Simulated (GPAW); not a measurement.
# AlN: what the settings do to the optical spectrum, part 2 of 2

How far do the settings move the optical read-outs of AlN?

GPAW 26.7.0; DFT, LDA, plane-wave PAW (GPAW data sets), scalar-relativistic, RPA, optical limit.

So far. Step 7 (Tetrahedron sum): ε∞ goes from 4.49 to 4.47 and the main peak goes from 7.60 to 7.90 eV, at about the same cost with the bands' step included (this step alone took 6.7 s, against 4.3 s). Step 8 (ALDA kernel): ε∞ goes from 4.49 to 4.69 and the main peak goes from 7.60 to 7.53 eV, at about the same cost with the bands' step included (this step alone took 5.1 s, against 4.3 s).

## (9) Coarser mesh, 8×8×8

A change of the response mesh tests the sum over the zone.

This step: DFT, LDA, plane-wave PAW (GPAW data sets), scalar-relativistic, bands at fixed density (GPAW 26.7.0).

Contents of nscf.py:

```python
from ase.dft.bandgap import bandgap
from gpaw import GPAW, FermiDirac

calc = GPAW('gs.gpw').fixed_density(kpts={'size': (8, 8, 8), 'gamma': True}, nbands=23, convergence={'bands': 17},
                                    occupations=FermiDirac(0.001), txt='nscf.txt')
print('gap (eV)', bandgap(calc, output=None)[0])
print('direct gap (eV)', bandgap(calc, direct=True, output=None)[0])
print('top band over the Fermi level (eV)', min(calc.get_eigenvalues(kpt=k)[16] for k in range(len(calc.get_ibz_k_points()))) - calc.get_fermi_level())
calc.write('full.gpw', mode='all')
```

Launch:

```sh
> OMP_NUM_THREADS=1 python nscf.py
```

Numbers of over 12 decimals in the logs are rounded to 6 here.

The program printed:

```text
Diagonalizing LCAO Hamiltonian
Converting LCAO to pw mode
convergence criteria:
- Maximum integral of absolute [eigenst]ate change: 4e-08 eV^2 / valence electron
maximum number of iterations: 150

SCF iterations
|iter     |      energy | eigst |  dens |
|iter:   1||             | +2.98 |       |
|iter:   2||             | +1.23 |       |
|iter:   3||             | -1.34 |       |
|iter:   4||             | -3.12 |       |
|iter:   5||             | -5.23 |       |
|iter:   6||             | -6.85 |       |
|iter:   7||             | -7.85c|       |
SCF steps: 7
  __  _  _
 | _ |_)|_||  |
 |__||  | ||/\| - 26.7.0

Versions:
  Python: 3.12.14
  ASE:    3.29.0
  Numpy:  2.5.5
  Scipy:  1.18.1
  Libxc:  7.0.0

Input parameters:
  mode=PW(ecut=450.000000),
  convergence={'bands': 17},
  gpts=array([16, 16, 16]),
  kpts=MonkhorstPack(size=(8, 8, 8), gamma=True),
  maxiter=150,
  nbands=23,
  occupations=Occupations(name='fermi-dirac', width=0.001, fixmagmom=False),
  parallel={},
  xc=XC(name='LDA')

--- standard output ---
gap (eV) 3.168948
direct gap (eV) 4.082440
top band over the Fermi level (eV) 29.270632
```

Run time: 5 s. Hardware: 1 thread of Arm Neoverse V1, shared host; peak memory 0.13 GiB.

Against step 3 (now k-mesh 8×8×8), the gap on the k-mesh stays at 3.17 eV.

## (10) Dielectric function on the coarser mesh, 8×8×8

The spectrum is a sum over the zone, so the mesh is the first thing to converge.

This step: DFT, LDA, plane-wave PAW (GPAW data sets), scalar-relativistic, RPA, optical limit (GPAW 26.7.0).

Contents of df.py:

```python
from gpaw.response.df import DielectricFunction

df = DielectricFunction('full.gpw', frequencies={'type': 'nonlinear', 'domega0': 0.03, 'omega2': 8},
                        ecut=80,
                        eta=0.1,
                        nbands=17,
                        txt='df.txt')
for direction in ['x']:
    df.get_dielectric_function(xc='RPA', direction=direction, filename=f'df_{direction}.csv')
```

Launch:

```sh
> OMP_NUM_THREADS=1 python df.py
```

The program printed:

```text
Using integrator: PointIntegrator
NonLinearFrequencyDescriptor(from 0.000 to 50.622 eV, 467 points)
Nonperiodic BCs:  [False False False]
Using integrator: PointIntegrator
NonLinearFrequencyDescriptor(from 0.000 to 50.622 eV, 467 points)
Nonperiodic BCs:  [False False False]

Calculating chi0 body with:
    Ground state adapter containing:
    Number of spins: 1
    Number of kpoints: 512
    Number of irreducible kpoints: 29
    Number of completely occupied states: 4
    Number of partially occupied states: 4

    Linear response parametrization:
    q_c: [0.0, 0.0, 0.0]
[...]
Calculating chi0 optical extensions with:
    Ground state adapter containing:
    Number of spins: 1
    Number of kpoints: 512
    Number of irreducible kpoints: 29
    Number of completely occupied states: 4
    Number of partially occupied states: 4

    Linear response parametrization:
    Number of frequency points: 467
    Planewave cutoff: 80.0
    Number of bands: 17
    Number of planewaves: 27
    Broadening (eta): 0.1
Integrating chi0 head and wings.

Symmetries of q_c:
    Direct symmetries (Uq -> q): 24
    Indirect symmetries (TUq -> q): 24
In total 48 allowed symmetries.

29 groups of equivalent kpoints. 94.3359375% reduction.

Integral kind: spectral function wings
```

The job ended after 2.4 s (1 thread; peak memory 0.2 GiB).

This step gave:

```
electronic dielectric constant ε∞, mean over x, y and z (by symmetry where fewer were run) : 4.509
```

The sum runs over mesh points 0.31 Å⁻¹ apart with no interpolation, so peaks are partly noise of the mesh and static values carry its error.

The Im ε has structure finer than the step of the table below, so its rows give means over 1 eV, whole bins alone (the curve runs from 0 to 15.0 eV). Peaks (eV: height): base run 7.6: 8.12, 9.8: 4.77, 11.0: 4.95, 12.8: 5.01; dielectric function on the coarser mesh, 8×8×8 5.7: 6.74, 6.9: 10.5, 7.5: 9.29, 8.3: 7.52, 9.2: 5.62, 10.4: 7.33, 12.3: 6.57.

The runs together. Im ε against photon energy; means over each step:

```tsv
photon energy (eV)	base run	dielectric function on the coarser mesh, 8×8×8
1	0.0115	0.0118
2	0.0267	0.0278
3	0.0560	0.0619
4	0.319	0.410
5	1.58	1.62
6	3.88	3.45
7	6.42	7.07
8	6.69	6.41
9	3.16	3.38
10	4.28	4.34
11	4.42	4.14
12	4.24	4.68
13	4.26	3.71
14	3.12	3.27
```

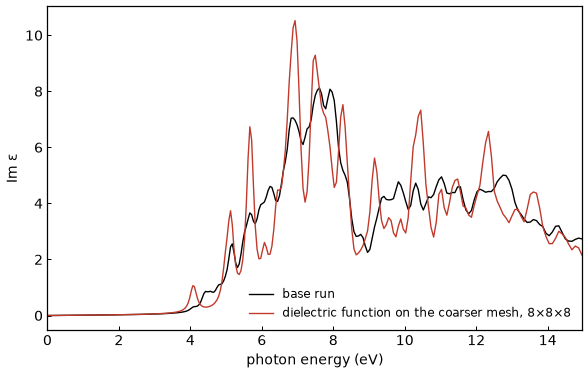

Im ε, plotted against photon energy.

ε∞ goes from 4.49 to 4.51, in 30 % of the base run's time with the bands' step included (this step alone took 2.4 s, against 4.3 s).

## (11) Cost and result

Missteps, static runs and runs along another axis are left out of this table.

Times include the step that made the bands; memory is that of the last step alone.

Times are for 1 thread of Arm Neoverse V1, shared host. The series side by side:

```tsv
no.	run	electronic dielectric constant ε∞, mean over x, y and z (by symmetry where fewer were run)	time	memory (GiB)
1	dielectric function, RPA	4.487	25 s	0.21
2	long-range kernel, α = 0.1 with scissors of 1.5 eV	4.060	25 s	0.21
3	tetrahedron sum	4.471	27 s	0.22
4	ALDA kernel	4.692	26 s	0.36
5	dielectric function on the coarser mesh, 8×8×8 (k not converged)	4.509	7.4 s	0.2
```

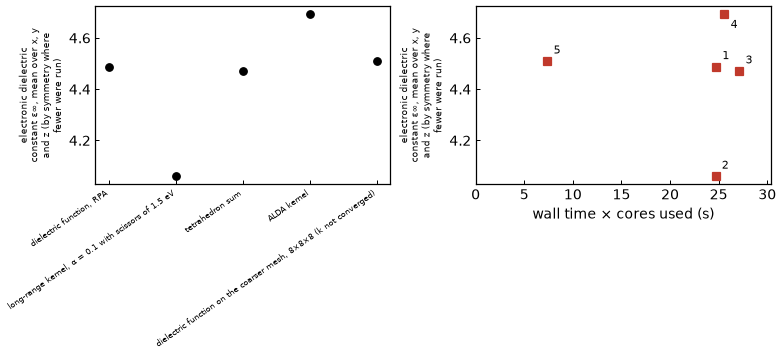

The series as plots; the last panel sets the first result against cost, with the runs numbered as in the table.

## (12) Summary of results

* electronic dielectric constant ε∞, mean over x, y and z (by symmetry where fewer were run) (RPA): 4.49
* main peak of Im epsilon, first axis: 7.60 eV

**Reading.** ε∞, missteps apart, moves most in “long-range kernel, α = 0.1 with scissors of 1.5 eV” (-10 %) and “ALDA kernel” (+5 %). It changes by under 1 % in “dielectric function on the coarser mesh, 8×8×8” and “tetrahedron sum”. On the mesh the gap is 3.17 eV and the least direct gap 4.08 eV, so on this mesh the band edges lie at different points. Across the runs of step 11 the electronic dielectric constant ε∞, mean over x, y and z (by symmetry where fewer were run) runs from 4.06 (long-range kernel, α = 0.1 with scissors of 1.5 eV) to 4.69 (ALDA kernel). In the base spectrum excitons and phonon-assisted transitions are missing; LDA gaps are as a rule too small, which pulls the onset down and ε∞ up. Long-range and bootstrap kernels model the attraction of electron and hole only roughly. The sum runs over mesh points, so small or evenly spaced maxima can still be ripples of the mesh.

[Machine, clock and banner lines and Python warnings are left out of the logs.]

[Logs are printed without paths, hosts, clocks, repeated set-up lines and the standing remarks that a program may print on its own settings, such as how far it seeks lower states.]

[Hosts, paths, dates, database ids (printed as entryN), source tags and the programs' standing remarks are cut or masked in the printed files.]
